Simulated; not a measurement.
# AlFe: which magnetic order is lowest

Does AlFe prefer parallel or opposed moments?

Calculated with an electronic-structure code; PBE; plane-wave spin-polarised DFT, collinear, default PAW files, self-consistent single point.

### Step 1. Set-up

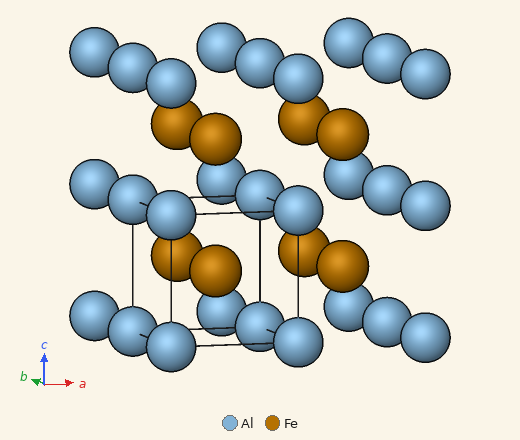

The cell as given, slightly off an axis (aluminium light blue, iron orange). 2×2×2 cells are drawn. Some periodic images of atoms are drawn too.

### Step 2. Start 1: ferro +

The density is converged from the given moments; the state reached depends on that start.

All moments start parallel, the simplest order.

Input file input.yaml:

```yaml
crystal:
  lattice:
    - [2.91, 0.0, 0.0]
    - [0.0, 2.91, 0.0]
    - [0.0, 0.0, 2.91]
  atoms:
    - { symbol: Al, position: [0.0, 0.0, 0.0] }
    - { symbol: Fe, position: [0.5, 0.5, 0.5], spin: 2.8 }
magnetization:
  spin_polarized: true
kpoints:
  mp_grid: { grid: [12, 12, 12] }
hamiltonian:
  xc: pbe
scf:
  occupations: { method: fermi_dirac, width: 0.1 }
  lower_state_search: "off"
checkpoint:
  write: ground.run
  compress: false
  write_wavefunctions: false
  write_every: 100000
```

On the command line:

```bash
> dft run input.yaml --threads 2 --pin off --max-ram 5120MiB --backend cpu --events-out ev --progress --plain --runs-dir out
```

The runs that follow: start 2: antiferro q=(1/2,1/2,1/2) +−; start 3: antiferro q=(0,1/2,1/2) +−; order 4, typed as antiferro q=(0,0,1/2) +−; energies of the orders; against a Heisenberg model. Settings of the main run: cutoff 420 eV, 12×12×12 k-mesh, Fermi-Dirac occupations, smearing width 0.1 eV, search for lower states off, start orbitals atoms.

What does the calculation give for the largest site moment in that state?

The site moments add up to 0.74 μB, as the cell's moment does. Of the runs that finished, the ferromagnetic state from the start «ferro +» lies lowest, with moments up to 0.767 μB, 14 meV a magnetic atom below the next, an antiferromagnetic state. 1 of 4 starts lost or turned typed moments, so their energies belong to the state reached, not the one typed.

```
lowest state found                : ferromagnetic (started as ferro +)
largest site moment in that state : 0.767 μB
net moment a cell in that state   : 0.73 μB
next state                        : antiferromagnetic, 14.0 meV a magnetic atom higher
```

The couplings rank the orders otherwise than the self-consistent runs; why was not tested. These are free energies at a smearing of 0.1 eV; extrapolated to zero width the step to the next state is 18.0 meV a magnetic atom.

Measured cost of this study's runs, whether or not they are used above (PBE, spin-polarised, AlFe, cutoff 420 eV), all on 2 threads of Arm Neoverse V2, shared host:

| run | atoms | k-mesh | wall time |
| --- | --- | --- | --- |
| SCF | 2 | 12×12×12 | 2.9 s |
| SCF | 4 | 6×12×12 | 3.5 s |
| SCF | 4 | 12×6×12 | 6.7 s |
| SCF | 4 | 12×12×6 | 6.5 s |
| SCF, exchange couplings and bands, from a saved state | 2 | 12×12×12 | 35 s |

Each time is that of one step. Some steps read the files of earlier runs, which need not all be listed here.

[Logs and program files are shortened in this print: banners, set-up blocks, solver, clock and traceback lines can be left out without a mark of their own.]

[Logs are printed without paths, hosts, clocks, repeated set-up lines and the standing remarks that a program may print on its own settings, such as how far it seeks lower states.]

[Hosts, paths, dates, database ids (printed as entryN), source tags and the programs' standing remarks are cut or masked in the printed files.]

[Where a cell is said to come from a database of computed structures, the database is the Materials Project.]
